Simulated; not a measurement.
# The crystal structure of LaAs₂

LaAs₂ (space group P2₁/c, No. 14), with a = 4.260 Å, b = 6.977 Å, c = 10.727 Å and β = 106.6°. The picture shows the structure after relaxing cell and atoms with r²SCAN.

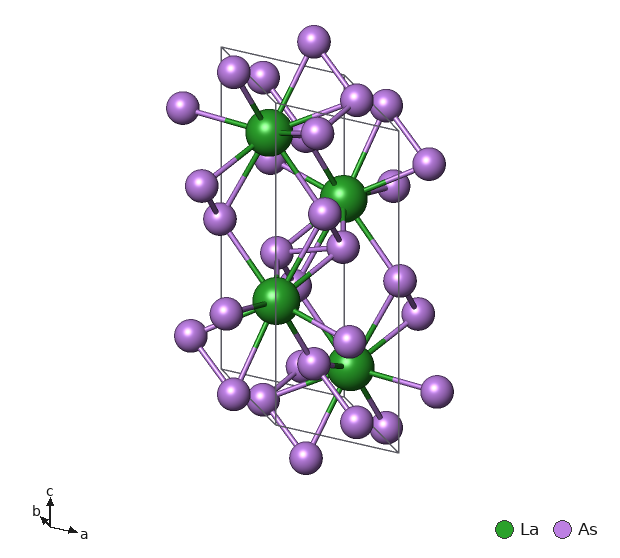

The frame is the conventional cell. Atoms beyond the cell are drawn where they complete the neighbours of those inside.

Each La has nine As neighbours, 3.07–3.29 Å away. Taken together, the bonds run through the whole crystal in three dimensions.

With 4 formula units in a cell of 305.6 Å³ the density is 6.28 g/cm³. The structure is taken as given: this run doesn't tell whether it is the form that the compound takes at room conditions.

Measured cost: 4.7 min on 4 threads of Arm Neoverse V1, shared host (cell relaxation, r2SCAN, LaAs2, 12 atoms, k-mesh 10×6×4, cutoff 500 eV).
